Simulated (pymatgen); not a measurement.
# Cs₂InAgCl₆ seen with X-rays and with neutrons

Cs₂InAgCl₆ (space group Fm3̄m, No. 225); a = 10.469 Å. The two patterns below are simulations from the same structure, for Cu Kα radiation (1.5418 Å) and neutrons of 1 Å (without magnetic scattering). The axis d doesn’t depend on the wavelength, so lines of the same planes stand at the same place.

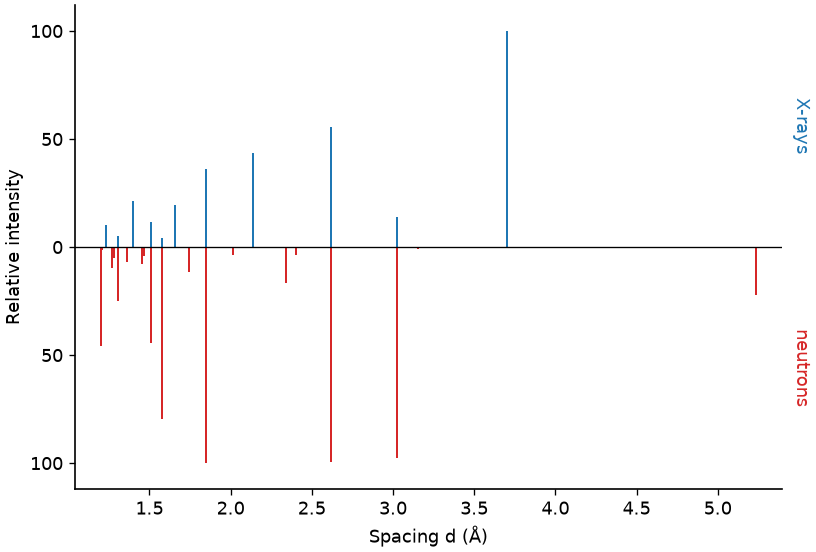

In the range that both cover, (220) (d = 3.701 Å) is the strongest line with X-rays and (440) (d = 1.851 Å) with neutrons. (222) goes from 14 % with X-rays to 98 % with neutrons. X-rays scatter from electrons, so Cs with 55 of them outweighs Cl with 17, and the atoms' scattering falls off towards small d. Neutrons scatter from nuclei, without such a fall-off, and with scattering lengths that have nothing to do with the number of electrons: 5.4 fm for Cs, 4.1 fm for In, 5.9 fm for Ag and 9.6 fm for Cl. The X-ray pattern was computed with B factors of 0.4 to 0.6 Å², the neutron pattern with the atoms at rest. Both patterns are scaled to their strongest line in the range shown, and some weak lines are left out.

Measured cost of the runs behind these results (pymatgen, Cs2InAgCl6), all on 1 thread of Arm Neoverse N1, shared host:

| run | wall time |
| --- | --- |
| X-ray powder pattern | 2.4 s |
| neutron powder pattern | 3 s |
